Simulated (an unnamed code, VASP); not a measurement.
## BN: VASP beside the unnamed code

One calculation is typed for both programs; each brings its own data sets and cutoff. How far apart do they land?

Main program and level: unnamed code; plane waves, with VASP 6.6.1 beside it; zone-centre phonons at r2SCAN.

### Step 1. The structure

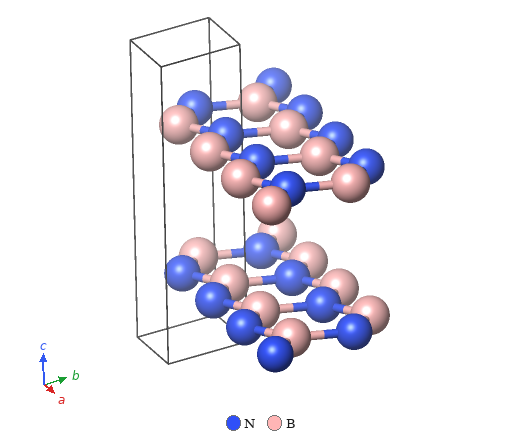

The cell as given, slightly off an axis (nitrogen blue, boron pink). 4×2×1 cells are drawn.

Coordinates:

```cif
data_structure
_symmetry_space_group_name_H-M 'P 1'
_symmetry_Int_Tables_number 1
_cell_length_a 2.5025
_cell_length_b 2.5025
_cell_length_c 6.7960
_cell_angle_alpha 90.000
_cell_angle_beta 90.000
_cell_angle_gamma 120.000
_cell_volume 36.86
loop_
_atom_site_label
_atom_site_type_symbol
_atom_site_fract_x
_atom_site_fract_y
_atom_site_fract_z
_atom_site_occupancy
N1 N 0.66667 0.33333 0.25000 1
N2 N 0.33333 0.66667 0.75000 1
B3 B 0.66667 0.33333 0.75000 1
B4 B 0.33333 0.66667 0.25000 1
```

### Step 2. VASP: zone-centre phonons, r2SCAN

Second derivatives magnify differences that forces hide, and they need a tight electronic threshold.

Lines of VASP's logs that name or quote its potential files are left out.

INCAR reads:

```
SYSTEM = BN
PREC = Accurate
ENCUT = 520
EDIFF = 1E-08
NELM = 100
ISMEAR = 0
SIGMA = 0.03
LREAL = .FALSE.
ALGO = Normal
METAGGA = R2SCAN
LASPH = .TRUE.
NBANDS = 14
LORBIT = 11
LWAVE = .FALSE.
LCHARG = .FALSE.
KPAR = 8
IBRION = 6
NFREE = 2
POTIM = 0.015
NSW = 1
ISIF = 2
```

POSCAR reads:

```
BN
1.0
    2.5025361498      0.0000000000      0.0000000000
   -1.2512680749      2.1672598796      0.0000000000
    0.0000000000      0.0000000000      6.7959962822
N B
2 2
Direct
    0.6666666667      0.3333333333      0.2500000000
    0.3333333333      0.6666666667      0.7500000000
    0.6666666667      0.3333333333      0.7500000000
    0.3333333333      0.6666666667      0.2500000000
```

KPOINTS reads:

```
Automatic mesh
0
Gamma
14 14 6
0 0 0
```

PAW data sets: N and B (PBE family, release 64).

Run with:

```sh
$ mpirun -np 8 vasp_std
```

Numbers of over 12 decimals in the logs are rounded to 6 here.

What it wrote:

```text
[banner, memory and clock lines left out]
running    8 mpi-ranks, on    1 nodes
 distrk:  each k-point on    1 cores,    8 groups
 distr:  one band on    1 cores,    1 groups

 POSCAR found type information on POSCAR N B
 POSCAR found :  2 types and       4 ions
|                                                                             |
|           W    W    AA    RRRRR   N    N  II  N    N   GGGG   !!!           |
|           W    W   A  A   R    R  NN   N  II  NN   N  G    G  !!!           |
|           W    W  A    A  R    R  N N  N  II  N N  N  G       !!!           |
|           W WW W  AAAAAA  RRRRR   N  N N  II  N  N N  G  GGG   !            |
|           WW  WW  A    A  R   R   N   NN  II  N   NN  G    G                |
|           W    W  A    A  R    R  N    N  II  N    N   GGGG   !!!           |
|                                                                             |
|     For optimal performance we recommend to set                             |
|       NCORE = 2 up to number-of-cores-per-socket                            |
|     NCORE specifies how many cores store one orbital (NPAR=cpu/NCORE).      |
|     This setting can greatly improve the performance of VASP for DFT.       |
|     The default, NCORE=1 might be grossly inefficient on modern             |
|     multi-core architectures or massively parallel machines. Do your        |
|     Unfortunately you need to use the default for GW and RPA                |
|     calculations (for HF NCORE is supported but not extensively tested      |
|     yet).                                                                   |
|                                                                             |

|                                                                             |
|               ----> ADVICE to this user running VASP <----                  |
|                                                                             |
|     You enforced a specific xc type in the INCAR file but a different       |
|     [... a line on the potential file left out ...]
|     I HOPE YOU KNOW WHAT YOU ARE DOING!                                     |
|                                                                             |

 LDA part: xc-table for (None), standard interpolation
 POSCAR, INCAR and KPOINTS ok, starting setup
 FFT: planning ... GRIDC
 FFT: planning ... GRID_SOFT
 FFT: planning ... GRID
 WAVECAR not read
 entering main loop
       N       E                     dE             d eps       ncg     rms          rms(c)
DAV:   1     0.515773620289E+02    0.51577E+02   -0.82873E+03  2696   0.108E+03
DAV:   2    -0.425606351156E+02   -0.94138E+02   -0.84721E+02  3816   0.246E+02
DAV:   3    -0.466762056597E+02   -0.41156E+01   -0.40875E+01  3456   0.523E+01
DAV:   4    -0.467104426594E+02   -0.34237E-01   -0.34226E-01  3192   0.528E+00
DAV:   5    -0.467108402600E+02   -0.39760E-03   -0.39744E-03  3498   0.548E-01    0.110E+01
DAV:   6    -0.387479390655E+02    0.79629E+01   -0.41867E+00  3372   0.162E+01    0.549E+00
DAV:   7    -0.386172974403E+02    0.13064E+00   -0.96447E-01  3372   0.749E+00    0.302E+00
DAV:   8    -0.386002595098E+02    0.17038E-01   -0.17052E-01  3174   0.322E+00    0.470E-01
DAV:   9    -0.385950314960E+02    0.52280E-02   -0.23816E-02  3462   0.136E+00    0.156E-01
DAV:  10    -0.385957395127E+02   -0.70802E-03   -0.16033E-03  2904   0.340E-01    0.104E-01
DAV:  11    -0.385958285425E+02   -0.89030E-04   -0.35426E-04  3054   0.173E-01    0.169E-02
DAV:  12    -0.385958405709E+02   -0.12028E-04   -0.25547E-05  3270   0.441E-02    0.530E-03
DAV:  13    -0.385958405471E+02    0.23793E-07   -0.16723E-06  3348   0.106E-02    0.429E-03
DAV:  14    -0.385958405651E+02   -0.18046E-07   -0.25918E-07  3060   0.467E-03    0.100E-03
DAV:  15    -0.385958405549E+02    0.10182E-07   -0.33074E-08  3432   0.140E-03    0.813E-05
DAV:  16    -0.385958405513E+02    0.35839E-08   -0.39266E-10  1608   0.222E-04
   1 F= -.38595841E+02 E0= -.38595841E+02  d E =-.413380E-19
[... from here on, the cycles between the ionic steps are left out ...]
   2 F= -.38591158E+02 E0= -.38591158E+02  d E =-.584103E-19
   3 F= -.38591158E+02 E0= -.38591158E+02  d E =-.584182E-19
   4 F= -.38594207E+02 E0= -.38594207E+02  d E =-.511189E-19
   5 F= -.38594207E+02 E0= -.38594207E+02  d E =-.511340E-19
   6 F= -.38591163E+02 E0= -.38591163E+02  d E =-.291673E-20
   7 F= -.38591163E+02 E0= -.38591163E+02  d E =-.291440E-20
   8 F= -.38594220E+02 E0= -.38594220E+02  d E =-.461590E-19
 Finite differences progress:
  Degree of freedom:   4/  4
  Displacement:        1/  2
  Total:               7/  8
 bond charge predicted
       N       E                     dE             d eps       ncg     rms          rms(c)
DAV:   1    -0.385911725886E+02    0.30474E-02   -0.48599E-01  3584   0.533E+00    0.227E-01
DAV:   2    -0.385938425587E+02   -0.26700E-02   -0.48801E-03  4700   0.635E-01    0.129E-01
DAV:   3    -0.385941714601E+02   -0.32890E-03   -0.20468E-04  4028   0.128E-01    0.396E-02
DAV:   4    -0.385942183353E+02   -0.46875E-04   -0.46372E-05  4340   0.580E-02    0.538E-03
DAV:   5    -0.385942198217E+02   -0.14864E-05   -0.40197E-06  3956   0.168E-02    0.175E-03
DAV:   6    -0.385942199272E+02   -0.10546E-06   -0.19917E-07  4562   0.383E-03    0.636E-04
DAV:   7    -0.385942199640E+02   -0.36843E-07   -0.29985E-08  3800   0.156E-03    0.173E-04
DAV:   8    -0.385942199673E+02   -0.32408E-08   -0.22181E-09  3004   0.468E-04
   9 F= -.38594220E+02 E0= -.38594220E+02  d E =-.461581E-19
 Finite differences progress:
  Degree of freedom:   4/  4
  Displacement:        2/  2
  Total:               8/  8
```

From OUTCAR (step 2):

```text
ion  position               nearest neighbor table
   1  0.667  0.333  0.250-   4 1.44   4 1.44   4 1.44
   2  0.333  0.667  0.750-   3 1.44   3 1.44   3 1.44
   3  0.667  0.333  0.750-   2 1.44   2 1.44   2 1.44
   4  0.333  0.667  0.250-   1 1.44   1 1.44   1 1.44

  LATTYP: Found a hexagonal cell.
 ALAT       =     2.5025361498
 C/A-ratio  =     2.7156436013

 Subroutine GETGRP returns: Found 24 space group operations
 (whereof 12 operations were pure point group operations)

The static configuration has the point symmetry D_3d.
 The point group associated with its full space group is D_6h.

 Found     96 irreducible k-points:

   k-points           NKPTS =     96   k-points in BZ     NKDIM =     96   number of bands    NBANDS=     14

   dimension x,y,z NGX =    20 NGY =   20 NGZ =   54
   dimension x,y,z NGXF=    40 NGYF=   40 NGZF=  108

   ENCUT  =  520.0 eV  38.22 Ry    6.18 a.u.   4.65  4.65 12.64*2*pi/ulx,y,z

   NELECT =      16.0000    total number of electrons

 k-points in reciprocal lattice and weights: Automatic mesh
   0.00000000  0.00000000  0.00000000       0.001
   0.07142857  0.00000000  0.00000000       0.005
   0.14285714  0.00000000  0.00000000       0.005
   0.21428571 -0.00000000  0.00000000       0.005
   0.28571429  0.00000000  0.00000000       0.005
   0.35714286  0.00000000  0.00000000       0.005
   0.42857143 -0.00000000  0.00000000       0.005
   0.50000000  0.00000000  0.00000000       0.003
   0.07142857  0.07142857  0.00000000       0.005
[...]
13      14.6204      0.00000
    ...

 k-point     3 :       0.1429    0.0000    0.0000
  band No.  band energies     occupation
    ...
      4      -1.9818      2.00000
      5      -1.1041      2.00000
      6      -1.0761      2.00000
      7      -0.2363      2.00000
      8      -0.1968      2.00000
      9       8.0068      0.00000
     10      12.3677      0.00000
     11      13.7155      0.00000
     12      14.1257      0.00000
     13      14.5939      0.00000
    ...

 k-point     4 :       0.2143   -0.0000    0.0000
  band No.  band energies     occupation
    ...
      4      -2.6493      2.00000
      5      -2.6086      2.00000
      6      -1.3646      2.00000
      7      -0.8888      2.00000
      8      -0.8436      2.00000
      9       8.7651      0.00000
     10      11.8140      0.00000
     11      12.9641      0.00000
     12      13.3464      0.00000
     13      14.0237      0.00000
    ...

 k-point     5 :       0.2857    0.0000    0.0000
  band No.  band energies     occupation
    ...
      4      -4.2440      2.00000
      5      -2.2634      2.00000
      6      -1.5175      2.00000
      7      -1.4681      2.00000
      8      -0.5594      2.00000
      9       9.7160      0.00000
     10      10.6221      0.00000
     11      11.2460      0.00000
     12      13.0104      0.00000
     13      13.9450      0.00000
    ...

  Total        0.0019139      0.0019139      0.0000272      0.0000000      0.0000000      0.0000000
  in kB        0.0831919      0.0831919      0.0011813      0.0000000      0.0000000      0.0000000
  external PRESSURE =       0.0558550 kB  Pullay stress =       0.0000000 kB

  energy-cutoff  :      520.00
  volume of cell :       36.86
      direct lattice vectors                 reciprocal lattice vectors
     2.502536150  0.000000000  0.000000000     0.399594627  0.230706066  0.000000000
    -1.251268075  2.167259880  0.000000000     0.000000000  0.461412131  0.000000000
     0.000000000  0.000000000  6.795996282     0.000000000  0.000000000  0.147145460

 POSITION                                       TOTAL-FORCE (eV/Angst)
 -----------------------------------------------------------------------------------
      1.25127      0.72242      1.69900         0.000000      0.000000      0.012666
     -0.00000      1.44484      5.09700        -0.000000     -0.000000     -0.213135
      1.25127      0.72242      5.08200        -0.000000      0.000000      0.215962
     -0.00000      1.44484      1.69900         0.000000     -0.000000     -0.015493
 -----------------------------------------------------------------------------------
    total drift:                                0.000000     -0.000000      0.000520

  FREE ENERGIE OF THE ION-ELECTRON SYSTEM (eV)
  ---------------------------------------------------
  free  energy   TOTEN  =       -38.5942199673 eV

  energy  without entropy=      -38.5942199673  energy(sigma->0) =      -38.59421997

 Eigenvectors and eigenvalues of the dynamical matrix
 ----------------------------------------------------

   1 f  =   40.817636 THz   256.464770 2PiTHz 1361.529775 cm-1   168.808102 meV
             X         Y         Z           dx          dy          dz
      1.251268  0.722420  1.698999     0.467038    0.000003   -0.000000
     -0.000000  1.444840  5.096997    -0.467038   -0.000003    0.000000
      1.251268  0.722420  5.096997     0.530919    0.000004   -0.000000
     -0.000000  1.444840  1.698999    -0.530919   -0.000004   -0.000000

   2 f  =   40.817636 THz   256.464770 2PiTHz 1361.529775 cm-1   168.808102 meV
             X         Y         Z           dx          dy          dz
      1.251268  0.722420  1.698999    -0.000003    0.467038   -0.000000
     -0.000000  1.444840  5.096997     0.000003   -0.467038    0.000000
      1.251268  0.722420  5.096997    -0.000004    0.530919   -0.000000
     -0.000000  1.444840  1.698999     0.000004   -0.530919   -0.000000

   3 f  =   40.814097 THz   256.442533 2PiTHz 1361.411725 cm-1   168.793465 meV
             X         Y         Z           dx          dy          dz
      1.251268  0.722420  1.698999    -0.466742   -0.000008    0.000000
     -0.000000  1.444840  5.096997    -0.466742   -0.000008   -0.000000
      1.251268  0.722420  5.096997     0.531180    0.000009    0.000000
     -0.000000  1.444840  1.698999     0.531180    0.000009    0.000000

   4 f  =   40.814097 THz   256.442533 2PiTHz 1361.411725 cm-1   168.793465 meV
             X         Y         Z           dx          dy          dz
      1.251268  0.722420  1.698999     0.000008   -0.466742    0.000000
     -0.000000  1.444840  5.096997     0.000008   -0.466742   -0.000000
      1.251268  0.722420  5.096997    -0.000009    0.531180    0.000000
     -0.000000  1.444840  1.698999    -0.000009    0.531180    0.000000

   5 f  =   24.746132 THz   155.484532 2PiTHz  825.442106 cm-1   102.341732 meV
             X         Y         Z           dx          dy          dz
      1.251268  0.722420  1.698999    -0.000000    0.000000   -0.467535
     -0.000000  1.444840  5.096997     0.000000   -0.000000    0.467535
      1.251268  0.722420  5.096997     0.000000   -0.000000   -0.530482
     -0.000000  1.444840  1.698999    -0.000000    0.000000    0.530482

   6 f  =   23.144170 THz   145.419110 2PiTHz  772.006417 cm-1    95.716554 meV
             X         Y         Z           dx          dy          dz
      1.251268  0.722420  1.698999    -0.000000   -0.000000    0.466898
     -0.000000  1.444840  5.096997     0.000000    0.000000    0.466898
      1.251268  0.722420  5.096997     0.000000    0.000000   -0.531043
     -0.000000  1.444840  1.698999    -0.000000   -0.000000   -0.531043

   7 f  =    3.084114 THz    19.378063 2PiTHz  102.874986 cm-1    12.754867 meV
             X         Y         Z           dx          dy          dz
      1.251268  0.722420  1.698999    -0.000000   -0.000000    0.530482
     -0.000000  1.444840  5.096997     0.000000    0.000000   -0.530482
      1.251268  0.722420  5.096997     0.000000    0.000000   -0.467535
     -0.000000  1.444840  1.698999    -0.000000   -0.000000    0.467535

   8 f  =    1.260478 THz     7.919818 2PiTHz   42.045025 cm-1     5.212916 meV
             X         Y         Z           dx          dy          dz
      1.251268  0.722420  1.698999     0.530905    0.003902    0.000000
     -0.000000  1.444840  5.096997    -0.530905   -0.003902    0.000000
      1.251268  0.722420  5.096997    -0.467025   -0.003433    0.000000
     -0.000000  1.444840  1.698999     0.467025    0.003433    0.000000

   9 f  =    1.260478 THz     7.919818 2PiTHz   42.045025 cm-1     5.212916 meV
             X         Y         Z           dx          dy          dz
      1.251268  0.722420  1.698999     0.003902   -0.530905    0.000000
     -0.000000  1.444840  5.096997    -0.003902    0.530905    0.000000
      1.251268  0.722420  5.096997    -0.003433    0.467025    0.000000
     -0.000000  1.444840  1.698999     0.003433   -0.467025    0.000000

  10 f/i=    0.000842 THz     0.005289 2PiTHz    0.028079 cm-1     0.003481 meV
             X         Y         Z           dx          dy          dz
      1.251268  0.722420  1.698999    -0.264381   -0.460711   -0.000000
     -0.000000  1.444840  5.096997    -0.264381   -0.460711   -0.000000
      1.251268  0.722420  5.096997    -0.232308   -0.404822   -0.000000
     -0.000000  1.444840  1.698999    -0.232308   -0.404822   -0.000000

  11 f/i=    0.000842 THz     0.005289 2PiTHz    0.028079 cm-1     0.003481 meV
             X         Y         Z           dx          dy          dz
      1.251268  0.722420  1.698999    -0.460711    0.264381   -0.000000
     -0.000000  1.444840  5.096997    -0.460711    0.264381   -0.000000
      1.251268  0.722420  5.096997    -0.404822    0.232308   -0.000000
     -0.000000  1.444840  1.698999    -0.404822    0.232308   -0.000000

  12 f/i=    0.006327 THz     0.039754 2PiTHz    0.211045 cm-1     0.026166 meV
             X         Y         Z           dx          dy          dz
      1.251268  0.722420  1.698999     0.000000   -0.000000   -0.531043
     -0.000000  1.444840  5.096997     0.000000   -0.000000   -0.531043
      1.251268  0.722420  5.096997     0.000000   -0.000000   -0.466898
     -0.000000  1.444840  1.698999     0.000000   -0.000000   -0.466898

 ELASTIC MODULI CONTR FROM IONIC RELAXATION (kBar)
 Direction    XX          YY          ZZ          XY          YZ          ZX
 --------------------------------------------------------------------------------
 XX        -307.7319    307.7319      0.0000     -0.0000     -0.0000      0.0000
 YY         307.7319   -307.7319     -0.0000      0.0000      0.0000      0.0000
 ZZ           0.0000     -0.0000     -0.0000      0.0000     -0.0000      0.0000
 XY          -0.0000      0.0000      0.0000   -307.7319      0.0000      0.0000
 YZ          -0.0000      0.0000     -0.0000      0.0000     -0.0000      0.0000
 ZX           0.0000      0.0000      0.0000      0.0000      0.0000      0.0000
 --------------------------------------------------------------------------------

 total charge
# of ion       s       p       d       tot
------------------------------------------
    1        1.238   2.824   0.000   4.062
    2        1.238   2.824   0.000   4.062
    3        0.745   1.404   0.000   2.149
    4        0.745   1.404   0.000   2.149
--------------------------------------------------
tot          3.967   8.456   0.000  12.423

[... 1 further part left out ...]
```

CONTCAR:

```
BN
   1.00000000000000
     2.5025361498000001    0.0000000000000000    0.0000000000000000
    -1.2512680749000000    2.1672598796000000    0.0000000000000000
     0.0000000000000000    0.0000000000000000    6.7959962822000000
  N               B
     2     2
Direct
     0.6666666667000030    0.3333333332999970    0.2500000000000000
     0.3333333332999970    0.6666666667000030    0.7500000000000000
     0.6666666667000030    0.3333333332999970    0.7477928180980193
     0.3333333332999970    0.6666666667000030    0.2500000000000000
```

(Continued in part 2 of 2.)

[Lines on the potential files, build, host, timing and source positions are cut from VASP's logs without a mark.]

[Logs are printed without paths, hosts, clocks, repeated set-up lines and the standing remarks that a program may print on its own settings, such as how far it seeks lower states.]

[Hosts, paths, dates, database ids (printed as entryN), source tags and the programs' standing remarks are cut or masked in the printed files.]
